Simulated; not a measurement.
**ZnSe (Stilleite): a sound gap and some common mistakes**

How do typical input mistakes show in the output? The test case is ZnSe (Stilleite).

Calculated with an electronic-structure code; DFT, PBE, plane waves, PAW.

## Step 1: Starting point

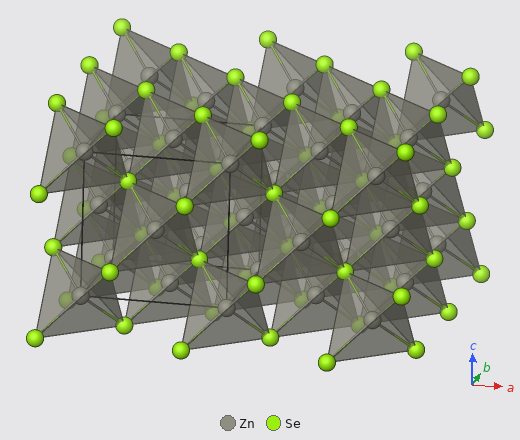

The starting structure, seen slightly off an axis (zinc grey, selenium green). 2×2×1 cells are drawn. This picture shows the conventional cell, with its axes. Some periodic images of atoms are drawn too.

The cell and positions come from the Crystallography Open Database and are kept as given unless a step says otherwise. The default PAW set here is soft_1. Its files were made with PBE.

## Step 2: The sound run: PBE bands

Levels along a band path, at the cheap level, show where the edges lie and whether the meshes to come will hold them.

File input.yaml:

```yaml
crystal:
  lattice:
    - [0.0, 2.8338, 2.8338]
    - [2.8338, 0.0, 2.8338]
    - [2.8338, 2.8338, 0.0]
  atoms:
    - { symbol: Zn, position: [0.0, 0.0, 0.0] }
    - { symbol: Se, position: [0.25, 0.25, 0.25] }
kpoints:
  mp_grid: { grid: [8, 8, 8] }
  band_path:
    path:
      - [[0.0, 0.0, 0.0], [-0.5, -0.5, 0.0], [-0.375, -0.375, 0.25]]
      - [[-0.375, 0.0, 0.375], [0.0, 0.0, 0.0], [0.0, 0.0, 0.5], [-0.5, -0.25, 0.25], [-0.5, -0.5, 0.0]]
    npoints: 10
hamiltonian:
  xc: pbe
  pseudopotentials: { kind: paw, paw: { folder: "./paw" } }
scf:
  occupations: { method: fermi_dirac, width: 0.02 }
  n_extra_bands: 4
output:
  eigenvalues: true
  write_density: true
  write_potential: true
  elf: true
  volumetric_format: npy
```

The run is started by

```bash
> dft run input.yaml --threads 3 --pin off --max-ram 92160MiB --backend cuda --events-out ev --progress --plain --runs-dir out --devices 1 --max-vram 13GiB
```

Numbers of over 12 decimals in the logs are rounded to 6 here.

What it wrote:

```text
scf.n_extra_bands = 4 over 14 filled bands (N_el = 28.0): the run solves 18 bands
GPUs: using 1 of 1 available (devices: 1).
Engine: dft, x86_64-unknown-linux-gnu
Pseudopotentials: kind: paw
Pseudopotential: Zn, paw, valence charge 12, recommended cutoff 420 eV (normal), <dir>
Pseudopotential: Se, paw, valence charge 16, recommended cutoff 420 eV (normal), <dir>
Functional definition: PBE
  parameter kappa = 0.804
  parameter beta = 0.066725
  exchange = pbe_x(kappa = kappa, mu = beta*pi^2/3)
  correlation = pbe_c(beta = beta)
device memory: the entry about to start is reckoned to put 0.8 GiB on a device that reports 76.0 GiB free (of which the cap on the GPU budget leaves the run 13.0 GiB)
GPU FFT provider: cuFFT
GPU libraries: cuBLAS 13.8.2, cuFFT 12.4.0, cuSOLVER 12.3.4
Crystal: 2 atoms, lattice volume = 45.513 Å³
Basis set: ecut = 420 eV, 893 PW (Γ)
Bands: 18, of which v1, the nominal top of the filled ones, is band 14 counted from 1 (13 counted from 0)
Symmetry: 24 space group operations
Space group: F-43m (ITA 216), of the structure as read, at distance tolerance 3.6e-5 Å
k-points: 29 of 512 (time reversal used)
Non-local potential: Zn, projectors of the file, l = 0: 2, l = 1: 2, l = 2: 3, l = 3: 1
Non-local potential: Se, projectors of the file, l = 0: 2, l = 1: 2, l = 2: 3, l = 3: 1
PAW form: soft (Blöchl's): semilocal exchange-correlation on the pseudo side does not see the compensation charge
PAW one-centre angular grid: Zn, 590 points (default); XC on 64 Gauss nodes
PAW one-centre angular grid: Se, 590 points (default); XC on 64 Gauss nodes
Initial density: superposition of atomic densities (chi_scale 0.1, normalization cell, long waves kept (reshape's long-wave potential 0.00 eV rms))
Initial wavefunctions: pseudopotential atomic-orbital guess
GPU buffer pool allocated for 19683 grid points (all kernels)
GPU transforms: local potential and band sums: pruned to the plane-wave sphere, on 25×27×27
Functional: x = pbe(κ = 0.804, μ = 0.219515), c = pbe(β = 0.066725)
SCF iter   1: F=—  HF=-8789.872758 eV  |F-HF|=—  |Δ(HF+E_count)|=         —  Δρ=6.16e-2  dr2=1.06e0  ethr=3.10e-3  ⟨swp⟩=6.2  Hψ=2841  notcnv=0
preconditioner: auto → none  [insulator: Δε(μ)=1.156 eV  Ē_g=12.790 eV  σ=0.020 eV  W_gap=1.00  n_scr=14 (ndim 8)  ℏωp=23.4 eV  f_vac=0.060  D(μ)=0.00/eV (n_scr^D=0)  ε∞_Penn≈4.3]
SCF iter   2: F=—  HF=-8789.629472 eV  |F-HF|=—  |Δ(HF+E_count)|=   2.43e-1  Δρ=2.57e-2  dr2=2.00e-1  ethr=3.10e-3  ⟨swp⟩=3.0  Hψ=1208  notcnv=0
SCF iter   3: F=—  HF=-8789.542932 eV  |F-HF|=—  |Δ(HF+E_count)|=   8.65e-2  Δρ=1.23e-2  dr2=3.65e-2  ethr=7.13e-4  ⟨swp⟩=2.1  Hψ=1104  notcnv=0
SCF iter   4: F=—  HF=-8789.537356 eV  |F-HF|=—  |Δ(HF+E_count)|=   5.58e-3  Δρ=2.80e-3  dr2=2.07e-3  ethr=1.30e-4  ⟨swp⟩=2.0  Hψ=1103  notcnv=0
SCF iter   5: F=—  HF=-8789.537660 eV  |F-HF|=—  |Δ(HF+E_count)|=   3.03e-4  Δρ=1.03e-3  dr2=3.13e-4  ethr=7.39e-6  ⟨swp⟩=2.0  Hψ=899  notcnv=0
SCF iter   6: F=—  HF=-8789.537764 eV  |F-HF|=—  |Δ(HF+E_count)|=   1.04e-4  Δρ=7.93e-5  dr2=2.18e-6  ethr=1.12e-6  ⟨swp⟩=2.0  Hψ=945  notcnv=0
SCF iter   7: F=—  HF=-8789.537779 eV  |F-HF|=—  |Δ(HF+E_count)|=   1.50e-5  Δρ=3.67e-5  dr2=5.41e-7  ethr=7.77e-9  ⟨swp⟩=2.0  Hψ=928  notcnv=0
SCF iter   8: F=-8789.537778 eV  HF=-8789.537778 eV  |F-HF|=3.77e-8  |Δ(HF+E_count)|=   1.37e-7  Δρ=1.39e-5  dr2=4.75e-8  ethr=3.57e-10  ⟨swp⟩=1.0  Hψ=1566  notcnv=0
SCF 1 converged in 8 iterations: F = -8789.537778 eV  dr2 = 4.75e-8
[...]
device memory: the entry about to start is reckoned to put 1.0 GiB on a device that reports 74.3 GiB free (of which the cap on the GPU budget leaves the run 13.0 GiB)
NSCF: frozen V_eff on 62 k-points, pencils in batches of 32, up to order 80
SCF converged after 8 iterations
Free energy (F): -8789.537778 eV
Harris-Foulkes:  -8789.537778 eV  (|F-HF|=3.77e-8)
Internal energy: -8789.537778 eV  (E = F + TS)
E sigma→0 (E₀):  -8789.537778 eV
Fermi energy:    7.194677 eV
--- Per-component energies (eV) ---
  E_band       = -388.199965
  E_kinetic    = 258.346434
  E_local      = -4840.004040  (includes V_loc(G=0)·N_el)
  E_nonlocal   = 465.988597
  E_hartree    = 2238.777702
  E_xc         = -163.571203
  E_vxc        = -141.448009  (∫ρ·V_xc dr)
  E_paw        = -4028.131764  (= ΣΔE_a)
  E_vpaw       = -608.645337  (= ΣTr[D̂ρ^β])
  E_aug_tail   = -0.000658  (compensation charges beyond the density's cutoff)
  E_ewald      = -2720.942845
  E_smearing   = -0.000000  (= −TS)
  E_closure    = 0.000000  (closes the sum)
  Σ components = -8789.537778   (vs F -8789.537778, Δ=0.00e0)
--- Band table (eV; the first three rows and the last of 29) ---
  k-point 0: bands = [... 10 lower, 0.3716, 6.5414, 6.5414, 6.5414, 7.8259, 12.3501, 12.3501, 12.3501]
  k-point 1: bands = [... 10 lower, 0.3702, 5.2251, 6.3894, 6.3894, 8.8110, 12.2887, 12.6037, 12.6037]
  k-point 2: bands = [... 10 lower, 0.3717, 3.4972, 6.0644, 6.0644, 9.2857, 12.9823, 12.9823, 13.1020]
  k-point 28: bands = [... 10 lower, 0.6714, 1.8564, 3.7810, 3.8790, 12.0240, 12.0861, 13.5097, 14.2540]
```

Elapsed: 17 s, on 1 × NVIDIA H100 80GB HBM3 (shared by 6 runs) with 3 threads of AMD EPYC 7R13 (Zen 3), shared host; peak memory 0.91 GiB; 2.8 s of CPU time.

The column dr2 measures how far the density is from self-consistency, as an energy; F and HF (Harris–Foulkes) agree once it is small.

This step gave:

```yaml
filled_bands: 14
gap: 1.285 eV
valence_top_at: Γ
conduction_bottom_at: Γ
least_direct_gap: 1.285 eV
```

The gap is direct, at Γ.

## Step 3: Faulty input 1

input.yaml, the sections that differ from step 2:

```yaml
kpoints:
  mp_grid: { grid: [8, 8, 8] }
  band_path:
    path:
      - [0.0, 0.0, 0.0]
      - [-0.5, -0.5, 0.0]
      - [-0.375, -0.375, 0.25]
      - [-0.375, 0.0, 0.375]
      - [0.0, 0.0, 0.5]
      - [-0.5, -0.25, 0.25]
    npoints: 1
scf:
  occupations: { method: fermi_dirac, width: 0.05 }
  n_extra_bands: 4
  max_iter: 60
output:
  eigenvalues: true
total_charge: 1
# crystal, hamiltonian: as in step 2
```

What it wrote:

```text
[...]
GPUs: using 1 of 1 available (devices: 1).
[...]
GPU FFT provider: cuFFT
GPU libraries: cuBLAS 13.8.2, cuFFT 12.4.0, cuSOLVER 12.3.4
Crystal: 2 atoms, lattice volume = 45.513 Å³
Basis set: ecut = 420 eV, 893 PW (Γ)
Bands: 18, of which v1, the nominal top of the filled ones, is band 14 counted from 1 (13 counted from 0)
[... 1 set-up line left out ...]
[...]
k-points: 29 of 512 (time reversal used)
[...]
GPU buffer pool allocated for 19683 grid points (all kernels)
[...]
SCF iter   1: F=—  HF=-8798.944988 eV  |F-HF|=—  |Δ(HF+E_count)|=         —  Δρ=1.94e-1  dr2=9.68e0  ethr=3.10e-3  ⟨swp⟩=6.0  Hψ=2956  notcnv=0
[...]
SCF iter   9: F=-8795.203747 eV  HF=-8795.203747 eV  |F-HF|=1.76e-8  |Δ(HF+E_count)|=   3.26e-8  Δρ=6.22e-6  dr2=1.44e-8  ethr=3.70e-10  ⟨swp⟩=4.1  Hψ=2486  notcnv=0
SCF 1 converged in 9 iterations: F = -8795.203747 eV  dr2 = 1.44e-8
[...]
NSCF: frozen V_eff on 6 k-points
SCF converged after 9 iterations
Free energy (F): -8795.203747 eV
[...]
Internal energy: -8795.189695 eV  (E = F + TS)
E sigma→0 (E₀):  -8795.196721 eV
Entropy (-TS):   -0.014052 eV (-7.026 meV/atom)
Fermi energy:    5.142874 eV
[...]
--- Band table (eV; the first three rows and the last of 29) ---
  k-point 0: bands = [... 10 lower, 0.0857, 6.1086, 6.1086, 6.1086, 7.9666, 12.5848, 12.5848, 12.5848]
  k-point 1: bands = [... 10 lower, 0.0845, 4.9781, 5.9758, 5.9758, 8.8342, 12.5299, 12.8238, 12.8238]
  k-point 2: bands = [... 10 lower, 0.0855, 3.3478, 5.6854, 5.6854, 9.3974, 13.2102, 13.2102, 13.2755]
  k-point 28: bands = [... 10 lower, 0.3557, 1.7599, 3.6610, 3.7899, 11.9354, 12.4127, 13.8429, 14.6583]
```

Run time: 12 s. Hardware: 1 × NVIDIA H100 80GB HBM3 (shared by 6 runs) with 3 threads; peak memory 0.9 GiB.

It printed:

| Quantity | Value |
| --- | --- |
| Fermi energy | 5.143 eV |

Question: What is wrong here?

The run ended normally, though the input holds a fault or crude settings.

The fault: a charged cell. The added or removed charge fills or empties states, and the cell is no longer the neutral crystal; it is another system.

## Step 4: Faulty input 2

input.yaml, the sections that differ from step 3:

```yaml
kpoints:
  mp_grid: { grid: [8, 8, 8] }
  KSPACING: 0.2
scf:
  occupations: { method: fixed }
  n_extra_bands: 4
# crystal, hamiltonian, output: as in step 3
# total_charge: removed
```

The run is started by

```bash
> dft run input.yaml --threads 3 --pin off --max-ram 92160MiB --backend cpu --events-out ev --progress --plain --runs-dir out
```

What it wrote:

```text
Error: YAML parse error: error: line 11 column 3: unknown field `KSPACING`, expected one of mp_grid, list, band_path, initial_grid, further_shifts
  --> <input>:11:3
   |
 9 | kpoints:
10 |   mp_grid: { grid: [8, 8, 8] }
11 |   KSPACING: 0.2
   |   ^ unknown field `KSPACING`, expected one of mp_grid, list, band_path, initial_grid, further_shifts
12 | hamiltonian:
13 |   xc: pbe
   |
```

Elapsed: 0.03 s, on 3 threads; peak memory 0.026 GiB.

What is the fault?

The run ended with an error.

The program's message: “Error: YAML parse error: error: line 11 column 3: unknown field `KSPACING`, expected one of mp_grid, list, band_path, initial_grid, further_shifts”

The fault: a key or word of another program. The word belongs to another program; here the wavefunction cutoff is basis.ecutwfc, the mesh kpoints.mp_grid and the screened hybrid hse06.

## Step 5: Faulty input 3

input.yaml, the sections that differ from step 4:

```yaml
kpoints:
  mp_grid: { grid: [8, 8, 8] }
  band_path:
    path:
      - [0.0, 0.0, 0.0]
      - [-0.5, -0.5, 0.0]
      - [-0.375, -0.375, 0.25]
      - [-0.375, 0.0, 0.375]
      - [0.0, 0.0, 0.5]
      - [-0.5, -0.25, 0.25]
    npoints: 1
scf:
  occupations: { method: fermi_dirac, width: 1.0 }
  n_extra_bands: 12
output:
  eigenvalues: true
  write_density: true
  write_potential: true
  elf: true
  volumetric_format: npy
# crystal, hamiltonian: as in step 4
```

The run is started by

```bash
> dft run input.yaml --threads 3 --pin off --max-ram 92160MiB --backend cuda --events-out ev --progress --plain --runs-dir out --devices 1 --max-vram 13GiB
```

What it wrote:

```text
[...]
GPUs: using 1 of 1 available (devices: 1).
[...]
GPU FFT provider: cuFFT
GPU libraries: cuBLAS 13.8.2, cuFFT 12.4.0, cuSOLVER 12.3.4
Crystal: 2 atoms, lattice volume = 45.513 Å³
Basis set: ecut = 420 eV, 893 PW (Γ)
Bands: 26, of which v1, the nominal top of the filled ones, is band 14 counted from 1 (13 counted from 0)
[... 1 set-up line left out ...]
[...]
k-points: 29 of 512 (time reversal used)
[...]
GPU buffer pool allocated for 19683 grid points (all kernels)
[...]
SCF iter   1: F=—  HF=-8790.401148 eV  |F-HF|=—  |Δ(HF+E_count)|=         —  Δρ=6.01e-2  dr2=1.10e0  ethr=3.10e-3  ⟨swp⟩=5.4  Hψ=3648  notcnv=0
[...]
SCF iter  10: F=-8790.042153 eV  HF=-8790.042153 eV  |F-HF|=6.74e-9  |Δ(HF+E_count)|=   2.73e-7  Δρ=2.68e-6  dr2=2.94e-9  ethr=3.57e-10  ⟨swp⟩=5.3  Hψ=3134  notcnv=0
SCF 1 converged in 10 iterations: F = -8790.042153 eV  dr2 = 2.94e-9
[...]
SCF converged after 10 iterations
Free energy (F): -8790.042153 eV
[...]
Internal energy: -8788.273829 eV  (E = F + TS)
E sigma→0 (E₀):  -8789.157991 eV
Entropy (-TS):   -1.768325 eV (-884.162 meV/atom)
Fermi energy:    7.845422 eV
[...]
--- Band table (eV; the first three rows and the last of 29) ---
  k-point 0: bands = [... 10 lower, 0.3158, 6.4279, 6.4279, 6.4279, 7.7506, 12.3148, 12.3148, 12.3148, ... 8 higher]
  k-point 1: bands = [... 10 lower, 0.3144, 5.1307, 6.2784, 6.2784, 8.7291, 12.2363, 12.5664, 12.5664, ... 8 higher]
  k-point 2: bands = [... 10 lower, 0.3157, 3.4157, 5.9579, 5.9579, 9.2217, 12.9428, 12.9428, 13.0147, ... 8 higher]
  k-point 28: bands = [... 10 lower, 0.6101, 1.7919, 3.6968, 3.7956, 11.9400, 12.0121, 13.4680, 14.1879, ... 8 higher]
```

The job ended after 13 s (1 × NVIDIA H100 80GB HBM3 (shared by 6 runs) with 3 threads; peak memory 0.91 GiB).

It printed:

| Property | Result |
| --- | --- |
| Fermi energy | 7.845 eV |
| gap | 1.323 eV |
| least direct gap | 1.323 eV |

What is the fault?

The run ended normally, though the input holds a fault or crude settings.

The fault: smearing of electronvolts. Such a width moves electrons across the gap and changes the density. The gap by band count reads 1.32 eV against 1.28 eV.

## Step 6: Faulty input 4

Changes to input.yaml since step 5:

```diff
@@ -23,9 +23,6 @@
 scf:
-  occupations: { method: fermi_dirac, width: 1.0 }
-  n_extra_bands: 12
+  occupations: { method: fixed }
+  n_extra_bands: 4
+  max_iter: 2
 output:
   eigenvalues: true
-  write_density: true
-  write_potential: true
-  elf: true
-  volumetric_format: npy
```

What it wrote:

```text
scf.n_extra_bands = 4 over 14 filled bands (N_el = 28.0): the run solves 18 bands
GPUs: using 1 of 1 available (devices: 1).
[... 9 set-up lines left out ...]
device memory: the entry about to start is reckoned to put 0.8 GiB on a device that reports 68.9 GiB free (of which the cap on the GPU budget leaves the run 13.0 GiB)
GPU FFT provider: cuFFT
GPU libraries: cuBLAS 13.8.2, cuFFT 12.4.0, cuSOLVER 12.3.4
Crystal: 2 atoms, lattice volume = 45.513 Å³
Basis set: ecut = 420 eV, 893 PW (Γ)
Bands: 18, of which v1, the nominal top of the filled ones, is band 14 counted from 1 (13 counted from 0)
[... 2 set-up lines left out ...]
k-points: 29 of 512 (time reversal used)
[... 7 set-up lines left out ...]
GPU buffer pool allocated for 19683 grid points (all kernels)
GPU transforms: local potential and band sums: pruned to the plane-wave sphere, on 25×27×27
[... 1 set-up line left out ...]
SCF iter   1: F=—  HF=-8789.872854 eV  |F-HF|=—  |Δ(HF+E_count)|=         —  Δρ=6.17e-2  dr2=1.06e0  ethr=3.10e-3  ⟨swp⟩=5.8  Hψ=5924  notcnv=0
preconditioner: auto → none  [insulator: Δε(μ)=1.157 eV  Ē_g=12.790 eV  n_scr=14 (ndim 8)  ℏωp=23.4 eV  f_vac=0.060  ε∞_Penn≈4.3]
SCF iter   2: F=—  HF=-8789.629005 eV  |F-HF|=—  |Δ(HF+E_count)|=   2.44e-1  Δρ=2.59e-2  dr2=2.04e-1  ethr=3.10e-3  ⟨swp⟩=5.5  Hψ=4464  notcnv=0
Error: did not converge after 2 iterations: dr2 = 2.04e-1 (threshold 1.00e-7), under the density mixer `msr1`, which `scf.mixing.algorithm: auto` chose by the deck's other keys (type `scf.mixing.algorithm: msr1` to keep it); at k-index 0, counted from 0 in this SCF's own list of k-points, the highest band that the last eigensolve's fill by count filled, 6.492562 eV, and the lowest that it left empty, 7.784401 eV, lay [...]
```

The job ended after 13 s (1 × NVIDIA H100 80GB HBM3 (shared by 6 runs) with 3 threads; peak memory 0.87 GiB).

**Question.** What is the fault?

No converged result was reached; the numbers in the log don't describe the system.

The program's message: “Error: did not converge after 2 iterations: dr2 = 2.04e-1 (threshold 1.00e-7), under the density mixer `msr1`, which `scf.mixing.algorithm: auto` chose by the deck's other keys (type `scf.mixing.algor …”

The fault: too few SCF iterations. The loop ends before the density is self-consistent.

## Step 7: Results

| Property | Result |
| --- | --- |
| sound run | gap 1.28 eV |
| a charged cell | converged |
| a key or word of another program | refused |
| smearing of electronvolts | converged, gap 1.32 eV |
| too few SCF iterations | not converged |

In words: 1 of the 4 faulty inputs ran to the end and printed a gap: a normal exit is no proof of a sound input, and warnings, forces and pressure in the log are worth a look.

[Paths, hosts, dates, memory and timing lines, banners, echoed tables and standing remarks are left out of the program output.]

[Logs are printed without paths, hosts, clocks, repeated set-up lines and the standing remarks that a program may print on its own settings, such as how far it seeks lower states.]

[Runs of the session that timed out or met a known fault of the program may be left out.]

[Cells called generated may have been cut or substituted from an entry of the Crystallography Open Database or the Materials Project.]

[Hosts, paths, dates, database ids (printed as entryN), source tags and the programs' standing remarks are cut or masked in the printed files.]
